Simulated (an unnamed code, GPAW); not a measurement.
# GaS (model structure): what the settings do to the optical spectrum

Settings are changed, step by step, from a base run on GaS (model structure). The cell was made here by substitution or stacking, whether or not such a phase is known. The cell is first relaxed with the unnamed code.

Program: GPAW 26.7.0. Level of theory: DFT, revPBE, plane-wave PAW (GPAW data sets), scalar-relativistic, RPA, optical limit. Results are calculated unless marked as measured.

## (1) Set-up

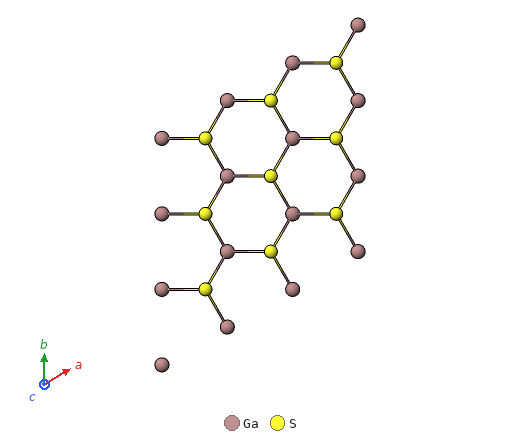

The starting structure, seen from above (gallium pink, sulfur yellow). 3×3×1 cells are drawn. Some periodic images of atoms are drawn too.

The cell holds 4 atoms: 2 Ga and 2 S. Cell: a = 3.564 Å, b = 3.564 Å, c = 32.760 Å, α = 90.0°, β = 90.0°, γ = 60.0°. All Se replaced by S in a single layer of GaSe. Vacuum lies along c. The height across the vacuum is the one that the program set for its solve, not the one typed.

## (2) Relaxation

The structure was built or cut out here, so it is relaxed before any spectrum is computed.

This step: DFT, revPBE, plane-wave PAW, default files, scalar-relativistic, relaxation (unnamed code).

input.yaml

```yaml
crystal:
  lattice:
    - [3.563637401, -5.8e-09, 0.0]
    - [1.7818187055, 3.0862005163, 0.0]
    - [0.0, 0.0, 20.74487116]
  atoms:
    - { symbol: Ga, position: [0.0, 0.0, 0.444567385] }
    - { symbol: Ga, position: [0.0, 0.0, 0.555432615] }
    - { symbol: S, position: [0.6666666667, 0.6666666667, 0.60798278] }
    - { symbol: S, position: [0.6666666667, 0.6666666667, 0.39201722] }
  periodic: [true, true, false]
kpoints:
  mp_grid: { grid: [7, 7, 1] }
scf:
  occupations: { method: fermi_dirac, width: 0.05 }
hamiltonian:
  xc: revpbe
output:
  forces: true
  stress: true
  write_density: true
  write_potential: true
  elf: true
  volumetric_format: npy
relax:
  f_tol: 0.02
  max_steps: 50
  cell: {}
```

Run with:

```console
$ dft run input.yaml --threads 1 --pin off --max-ram 4096MiB --backend cpu --events-out ev --progress --plain --runs-dir out
```

Numbers of over 12 decimals in the logs are rounded to 6 here.

Log:

```text
[...]
cell:  # Å, volume = 380.8871 Å³
    - [3.664026, -5.949765112786256e-9, 0.0]
    - [1.832013, 3.173139, 0.0]
    - [0.0, 0.0, 32.760355]
  atoms:
    - { symbol: Ga, position: [1.3877787804583273e-17, 4.6259292691637804e-17, 0.278613] }
    - { symbol: Ga, position: [1.3877787804583273e-17, 4.6259292691637804e-17, 0.354618] }
    - { symbol: S, position: [0.666667, 0.666667, 0.387605] }
    - { symbol: S, position: [0.666667, 0.666667, 0.245626] }
[key lines of the parts left out:]
SCF converged after 8 iterations
Free energy (F): -9385.823196 eV
Fermi energy:    -4.967009 eV
P = ½ c Tr σ = -0.0131 N/m
```

It took 40 s on 1 thread of Arm Neoverse V2, shared host; peak memory 0.47 GiB.

With the open boundary the program solves in a cell lengthened to 32.8 Å along the normal; volumes below are of that cell.

Relaxation path:

```csv
step,energy less that of the first step (eV),largest force component (eV/Å),volume (Å³)
1,0.0000,1.2315,360.30
2,-0.1779,0.3146,371.77
3,-0.2028,0.1214,382.34
4,-0.2029,0.1158,380.58
5,-0.2037,0.0296,381.95
6,-0.2040,0.0004,380.89
7*,-0.2050,0.0003,380.89
```

Relaxation steps marked * repeat the geometry before them on a plane-wave basis chosen anew for their cell, so energy and pressure can jump there. Relaxation step 4 was tried and not accepted.

The run keeps the 12 symmetry operations that it works with, so distortions that break them were not tested.

```csv
cell as run,before,after,change
a (Å),3.564,3.664,+2.8 %
b (Å),3.564,3.664,+2.8 %
```

The atoms that moved most (Å, along periodic axes as changes of fractional coordinates times the final cell, across vacuum about the mean position):

```csv
atom,dx,dy,dz,length
Ga1,0.000,0.000,-0.095,0.095
Ga2,0.000,0.000,0.095,0.095
S3,0.000,0.000,0.086,0.086
S4,0.000,0.000,-0.086,0.086
```

Final coordinates:

```xyz
4
Lattice="3.6640 0.0000 0.0000 1.8320 3.1731 0.0000 0.0000 0.0000 32.7604" Properties=species:S:1:pos:R:3
Ga    0.0000    0.0000    9.1275
Ga    0.0000    0.0000   11.6174
S     3.6640    2.1154   12.6981
S     3.6640    2.1154    8.0468
```

The relaxation ends with a largest force component of 3.3e-4 eV/Å.

## (3) Ground state

The self-consistent density comes first; it also tells whether there is a gap, which decides the occupations and the need for a Drude term.

This step: DFT, revPBE, plane-wave PAW (GPAW data sets), scalar-relativistic, ground state (GPAW 26.7.0).

The cell differs from the one that the last finished run ended in (c 32.760 → 20.745 Å).

gs.py

```python
from ase import Atoms
from ase.dft.bandgap import bandgap
from gpaw import GPAW, PW, FermiDirac

atoms = Atoms(['Ga', 'Ga', 'S', 'S'],
              cell=[[3.664025624294, -0.000000005923, 0.000000000000],
                    [1.832012817277, 3.173139267794, 0.000000000000],
                    [0.000000000000, 0.000000000000, 20.744871160000]],
              scaled_positions=[[0.000000000000, 0.000000000000, 0.439986674200],
                                [0.000000000000, 0.000000000000, 0.560013325800],
                                [0.666666666667, 0.666666666667, 0.612107503600],
                                [0.666666666667, 0.666666666667, 0.387892496400]],
              pbc=[True, True, False])
atoms.calc = GPAW(mode=PW(500), xc='revPBE', kpts={'size': (7, 7, 1), 'gamma': True},
                  occupations=FermiDirac(0.05), maxiter=150, txt='gs.txt')
print('energy (eV)', atoms.get_potential_energy())
print('Fermi level (eV)', atoms.calc.get_fermi_level())
print('valence electrons', atoms.calc.get_number_of_electrons())
print('gap (eV)', bandgap(atoms.calc, output=None)[0])
print('direct gap (eV)', bandgap(atoms.calc, direct=True, output=None)[0])
atoms.calc.write('gs.gpw')
```

Run with:

```console
$ OMP_NUM_THREADS=1 python gs.py
```

Log:

```text
__  _  _
 | _ |_)|_||  |
 |__||  | ||/\| - 26.7.0

Versions:
  Python: 3.12.14
  ASE:    3.29.0
  Numpy:  2.5.5
  Scipy:  1.18.1
  Libxc:  7.0.0

Input parameters:
  mode=PW(ecut=500.0),
  kpts=MonkhorstPack(size=(7, 7, 1), gamma=True),
  maxiter=150,
  occupations=Occupations(name='fermi-dirac', width=0.05, fixmagmom=False),
  xc=XC(name='revPBE')

Diagonalizing LCAO Hamiltonian
Converting LCAO to pw mode

[...]
|         13 |         3.857 |     0.000 |
|         14 |         3.857 |     0.000 |

Gap: 2.263 eV
Transition (v -> c):
  (s=0, k=1, n=8, [0.14, 0.14, 0.00]) -> (s=0, k=0, n=9, [0.00, 0.00, 0.00])
Direct/indirect transitions are different
Direct gap: 2.359 eV
Transition at: (s=0, k=0, n=8, [0.00, 0.00, 0.00])
vacuum-level: 3.616  # V

--- standard output ---
energy (eV) -15.573982
Fermi level (eV) -1.433109
valence electrons 18.0
gap (eV) 2.262551
direct gap (eV) 2.358833
[key lines of the parts left out:]
Converged in 10 steps
Free energy:     -15.573982
dipole moment: (-25.795524, -14.893053, -0.000300)  # |e|*Ang
```

Read-outs, printed or worked out from the files:

- energy: -15.57 eV
- Fermi energy: -1.433 eV
- gap on the k-mesh: 2.263 eV
- direct gap on the mesh: 2.359 eV
- electrons: 18

There is a gap, 2.26 eV on this mesh (points off the mesh can give less), so no carriers' term is needed.

## (4) Bands for the response

At the fixed density, many empty bands are solved on the mesh of the response, since the spectrum sums over them.

This step: DFT, revPBE, plane-wave PAW (GPAW data sets), scalar-relativistic, bands at fixed density (GPAW 26.7.0).

nscf.py

```python
from ase.dft.bandgap import bandgap
from gpaw import GPAW, FermiDirac

calc = GPAW('gs.gpw').fixed_density(kpts={'size': (24, 24, 1), 'gamma': True}, nbands=58, convergence={'bands': 52},
                                    occupations=FermiDirac(0.001), txt='nscf.txt')
print('gap (eV)', bandgap(calc, output=None)[0])
print('direct gap (eV)', bandgap(calc, direct=True, output=None)[0])
print('top band over the Fermi level (eV)', min(calc.get_eigenvalues(kpt=k)[51] for k in range(len(calc.get_ibz_k_points()))) - calc.get_fermi_level())
calc.write('full.gpw', mode='all')
```

Run with:

```console
$ OMP_NUM_THREADS=1 python nscf.py
```

Log:

```text
Diagonalizing LCAO Hamiltonian
Converting LCAO to pw mode
convergence criteria:
- Maximum integral of absolute [eigenst]ate change: 4e-08 eV^2 / valence electron
maximum number of iterations: 150

SCF iterations
|iter     |      energy | eigst |  dens |
|iter:   1||             | +3.74 |       |
|iter:   2||             | +2.33 |       |
|iter:   3||             | +1.35 |       |
[...]
|iter:  13||             | -6.54 |       |
|iter:  14||             | -7.03 |       |
|iter:  15||             | -7.42c|       |
SCF steps: 15
  __  _  _
 | _ |_)|_||  |
 |__||  | ||/\| - 26.7.0

Versions:
  Python: 3.12.14
  ASE:    3.29.0
  Numpy:  2.5.5
  Scipy:  1.18.1
  Libxc:  7.0.0

Input parameters:
  mode=PW(ecut=500.0),
  convergence={'bands': 52},
  gpts=array([ 20,  20, 108]),
  kpts=MonkhorstPack(size=(24, 24, 1), gamma=True),
  maxiter=150,
  nbands=58,
  occupations=Occupations(name='fermi-dirac', width=0.001, fixmagmom=False),
  parallel={},
  xc=XC(name='revPBE')

--- standard output ---
gap (eV) 2.258789
direct gap (eV) 2.358833
top band over the Fermi level (eV) 17.747324
```

This step gave:

```
gap on the k-mesh : 2.259 eV
```

## (5) Dielectric function, RPA

Local fields let the induced charge screen the field inside the cell, which as a rule lowers ε, most along directions where the density is uneven.

This step: DFT, revPBE, plane-wave PAW (GPAW data sets), scalar-relativistic, RPA, optical limit (GPAW 26.7.0).

df.py

```python
from gpaw.response.df import DielectricFunction

df = DielectricFunction('full.gpw', frequencies={'type': 'nonlinear', 'domega0': 0.03, 'omega2': 8},
                        ecut=50,
                        eta=0.15,
                        nbands=52,
                        truncation='2D',
                        txt='df.txt')
for direction in ['x', 'z']:
    df.get_polarizability(xc='RPA', direction=direction, filename=f'df_{direction}.csv')
```

Run with:

```console
$ OMP_NUM_THREADS=1 python df.py
```

Log:

```text
Using integrator: PointIntegrator
NonLinearFrequencyDescriptor(from 0.000 to 34.099 eV, 412 points)
Nonperiodic BCs:  [False False  True]
Using integrator: PointIntegrator
NonLinearFrequencyDescriptor(from 0.000 to 34.099 eV, 412 points)
Nonperiodic BCs:  [False False  True]

Calculating chi0 body with:
    Ground state adapter containing:
    Number of spins: 1
    Number of kpoints: 576
    Number of irreducible kpoints: 61
    Number of completely occupied states: 9
    Number of partially occupied states: 9

    Linear response parametrization:
    q_c: [0.0, 0.0, 0.0]
[...]
Calculating chi0 optical extensions with:
    Ground state adapter containing:
    Number of spins: 1
    Number of kpoints: 576
    Number of irreducible kpoints: 61
    Number of completely occupied states: 9
    Number of partially occupied states: 9

    Linear response parametrization:
    Number of frequency points: 412
    Planewave cutoff: 50.0
    Number of bands: 52
    Number of planewaves: 191
    Broadening (eta): 0.15
Integrating chi0 head and wings.

Symmetries of q_c:
    Direct symmetries (Uq -> q): 12
    Indirect symmetries (TUq -> q): 12
In total 24 allowed symmetries.

61 groups of equivalent kpoints. 89.409722% reduction.

Integral kind: spectral function wings
```

Numbers from this step:

* static polarisability along x: 3.225 Å
* strongest absorbance peak: 5.225 eV
* peak absorbance: 21.93 %

Values under the direct gap are tails of Lorentzian lines. Table of absorbance of the free sheet, E ∥ x by photon energy; read off at these points:

```csv
photon energy (eV),"absorbance of the free sheet, E ∥ x (%)"
0.0,0
1.0,0.0250
2.0,0.144
3.0,1.25
4.0,8.10
5.0,21.2
5.2,21.9
6.0,13.9
7.0,13.5
7.3,14.7
8.0,11.9
9.0,8.98
10.0,6.88
11.0,6.77
12.0,4.79
13.0,4.11
14.0,3.22
15.0,3.01
16.0,2.72
17.0,2.79
```

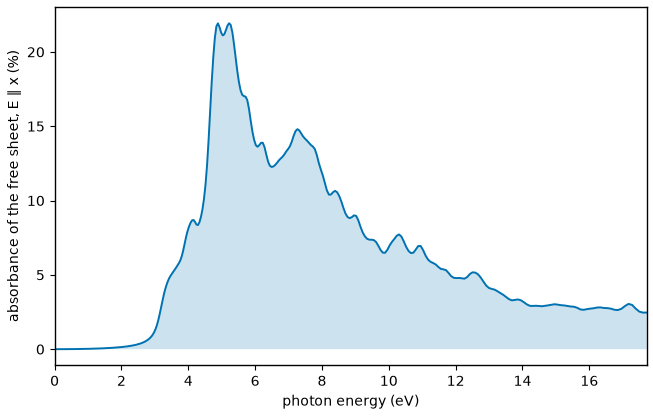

Absorbance of the free sheet, E ∥ x, plotted against photon energy.

The absorbance of the free sheet, E ∥ x has its highest peak at 5.22 eV. 

## (6) Fewer bands

Transitions reach only as high as the empty bands summed, and the bands left out also lower the static response.

Changes to df.py since step 5:

```diff
@@ -5,6 +5,6 @@
                         eta=0.15,
-                        nbands=52,
+                        nbands=23,
                         truncation='2D',
                         txt='df.txt')
-for direction in ['x', 'z']:
+for direction in ['x']:
     df.get_polarizability(xc='RPA', direction=direction, filename=f'df_{direction}.csv')
```

Run with:

```console
$ OMP_NUM_THREADS=1 python df.py
```

Log:

```text
Using integrator: PointIntegrator
NonLinearFrequencyDescriptor(from 0.000 to 24.194 eV, 359 points)
Nonperiodic BCs:  [False False  True]
Using integrator: PointIntegrator
NonLinearFrequencyDescriptor(from 0.000 to 24.194 eV, 359 points)
Nonperiodic BCs:  [False False  True]

Calculating chi0 body with:
    Ground state adapter containing:
    Number of spins: 1
    Number of kpoints: 576
    Number of irreducible kpoints: 61
    Number of completely occupied states: 9
    Number of partially occupied states: 9

    Linear response parametrization:
    q_c: [0.0, 0.0, 0.0]
[...]
Calculating chi0 optical extensions with:
    Ground state adapter containing:
    Number of spins: 1
    Number of kpoints: 576
    Number of irreducible kpoints: 61
    Number of completely occupied states: 9
    Number of partially occupied states: 9

    Linear response parametrization:
    Number of frequency points: 359
    Planewave cutoff: 50.0
    Number of bands: 23
    Number of planewaves: 191
    Broadening (eta): 0.15
Integrating chi0 head and wings.

Symmetries of q_c:
    Direct symmetries (Uq -> q): 12
    Indirect symmetries (TUq -> q): 12
In total 24 allowed symmetries.

61 groups of equivalent kpoints. 89.409722% reduction.

Integral kind: spectral function wings
```

Read-outs, printed or worked out from the files:

| Property | Result |
| --- | --- |
| static polarisability along x | 3.196 Å |
| strongest absorbance peak | 4.885 eV |
| peak absorbance | 21.59 % |

The runs together. Table of absorbance of the free sheet by photon energy; read off at these points:

```csv
photon energy (eV),base run (%),fewer bands (%)
0.0,0,0
2.0,0.144,0.144
4.0,8.10,8.07
4.9,21.9,21.5
5.2,21.9,21.5
6.0,13.9,-
7.3,14.7,-
8.0,11.9,-
10.0,6.88,-
12.0,4.79,-
14.0,3.22,-
16.0,2.72,-
```

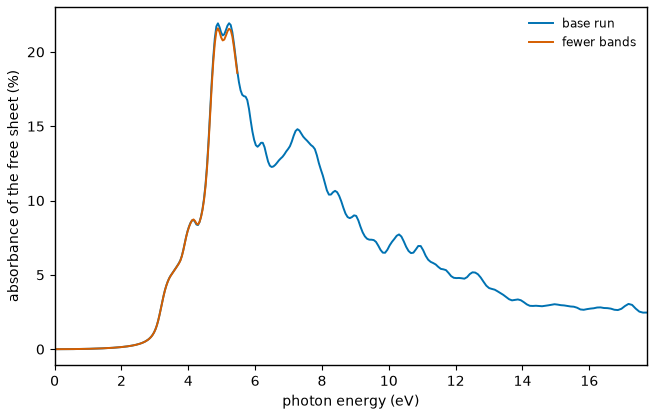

Absorbance of the free sheet against photon energy.

The static polarisability goes from 3.22 to 3.20 Å.

## (7) Broadening, 0.3 eV

Only the lines' width or shape changes, not the transitions.

Changes to df.py since step 6:

```diff
@@ -4,4 +4,4 @@
                         ecut=50,
-                        eta=0.15,
-                        nbands=23,
+                        eta=0.3,
+                        nbands=52,
                         truncation='2D',
```

Run with:

```console
$ OMP_NUM_THREADS=1 python df.py
```

Log:

```text
Using integrator: PointIntegrator
NonLinearFrequencyDescriptor(from 0.000 to 34.099 eV, 412 points)
Nonperiodic BCs:  [False False  True]
Using integrator: PointIntegrator
NonLinearFrequencyDescriptor(from 0.000 to 34.099 eV, 412 points)
Nonperiodic BCs:  [False False  True]

Calculating chi0 body with:
    Ground state adapter containing:
    Number of spins: 1
    Number of kpoints: 576
    Number of irreducible kpoints: 61
    Number of completely occupied states: 9
    Number of partially occupied states: 9

    Linear response parametrization:
    q_c: [0.0, 0.0, 0.0]
[...]
Calculating chi0 optical extensions with:
    Ground state adapter containing:
    Number of spins: 1
    Number of kpoints: 576
    Number of irreducible kpoints: 61
    Number of completely occupied states: 9
    Number of partially occupied states: 9

    Linear response parametrization:
    Number of frequency points: 412
    Planewave cutoff: 50.0
    Number of bands: 52
    Number of planewaves: 191
    Broadening (eta): 0.3
Integrating chi0 head and wings.

Symmetries of q_c:
    Direct symmetries (Uq -> q): 12
    Indirect symmetries (TUq -> q): 12
In total 24 allowed symmetries.

61 groups of equivalent kpoints. 89.409722% reduction.

Integral kind: spectral function wings
```

Read-outs, printed or worked out from the files:

```
static polarisability along x : 3.217 Å
strongest absorbance peak     : 5.173 eV
peak absorbance               : 19.30 %
```

The runs together. Table of absorbance of the free sheet by photon energy; read off at these points:

```csv
photon energy (eV),base run (%),"broadening, 0.3 eV (%)"
0.0,0,0
2.0,0.144,0.284
4.0,8.10,7.72
5.2,21.9,19.3
6.0,13.9,14.4
7.3,14.7,13.8
8.0,11.9,11.8
10.0,6.88,7.17
12.0,4.79,5.09
14.0,3.22,3.37
16.0,2.72,2.85
```

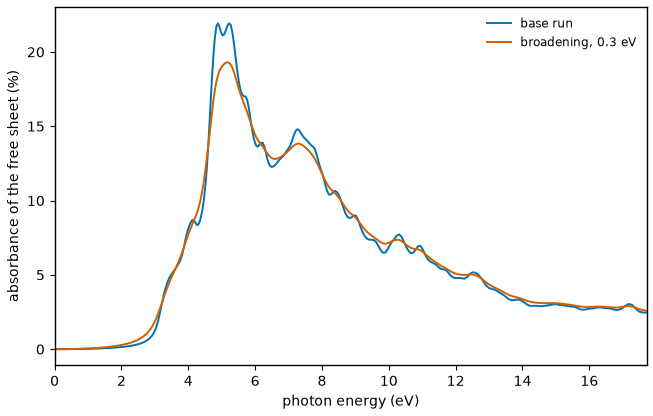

Absorbance of the free sheet, plotted against photon energy.

The static polarisability stays at 3.22 Å and the strongest peak goes from 5.22 to 5.17 eV.

## (8) One more variant

In this try the input is made faulty on purpose, to show what that does.

Changes to df.py since step 7:

```diff
@@ -4,4 +4,4 @@
                         ecut=50,
-                        eta=0.3,
-                        nbands=52,
+                        eta=0.15,
+                        nbands=112,
                         truncation='2D',
```

Run with:

```console
$ OMP_NUM_THREADS=1 python df.py
```

Log:

```text

--- standard output ---
[traceback left out]
AssertionError: (112, 58)
```

The run ended with an error.

The fault put into the input: more bands than the ground-state file holds.

The base run's input doesn't have this fault.

## (9) Scissors of 1.5 eV

The gap is opened by hand; the transitions move up and the static response falls.

Changes to df.py since step 8:

```diff
@@ -5,4 +5,5 @@
                         eta=0.15,
-                        nbands=112,
+                        nbands=52,
                         truncation='2D',
+                        eshift=1.5,
                         txt='df.txt')
```

Run with:

```console
$ OMP_NUM_THREADS=1 python df.py
```

Log:

```text
Using integrator: PointIntegrator
NonLinearFrequencyDescriptor(from 0.000 to 34.099 eV, 412 points)
Nonperiodic BCs:  [False False  True]
Using integrator: PointIntegrator
NonLinearFrequencyDescriptor(from 0.000 to 34.099 eV, 412 points)
Nonperiodic BCs:  [False False  True]

Calculating chi0 body with:
    Ground state adapter containing:
    Number of spins: 1
    Number of kpoints: 576
    Number of irreducible kpoints: 61
    Number of completely occupied states: 9
    Number of partially occupied states: 9

    Linear response parametrization:
    q_c: [0.0, 0.0, 0.0]
[...]
Calculating chi0 optical extensions with:
    Ground state adapter containing:
    Number of spins: 1
    Number of kpoints: 576
    Number of irreducible kpoints: 61
    Number of completely occupied states: 9
    Number of partially occupied states: 9

    Linear response parametrization:
    Number of frequency points: 412
    Planewave cutoff: 50.0
    Number of bands: 52
    Number of planewaves: 191
    Broadening (eta): 0.15
Integrating chi0 head and wings.

Symmetries of q_c:
    Direct symmetries (Uq -> q): 12
    Indirect symmetries (TUq -> q): 12
In total 24 allowed symmetries.

61 groups of equivalent kpoints. 89.409722% reduction.

Integral kind: spectral function wings
```

This step gave:

```
static polarisability along x : 2.567 Å
strongest absorbance peak     : 6.386 eV
peak absorbance               : 26.59 %
```

(Continued in part 2 of 2.)

[Machine, clock and banner lines and Python warnings are left out of the logs.]

[Logs are printed without paths, hosts, clocks, repeated set-up lines and the standing remarks that a program may print on its own settings, such as how far it seeks lower states.]

[Hosts, paths, dates, database ids (printed as entryN), source tags and the programs' standing remarks are cut or masked in the printed files.]
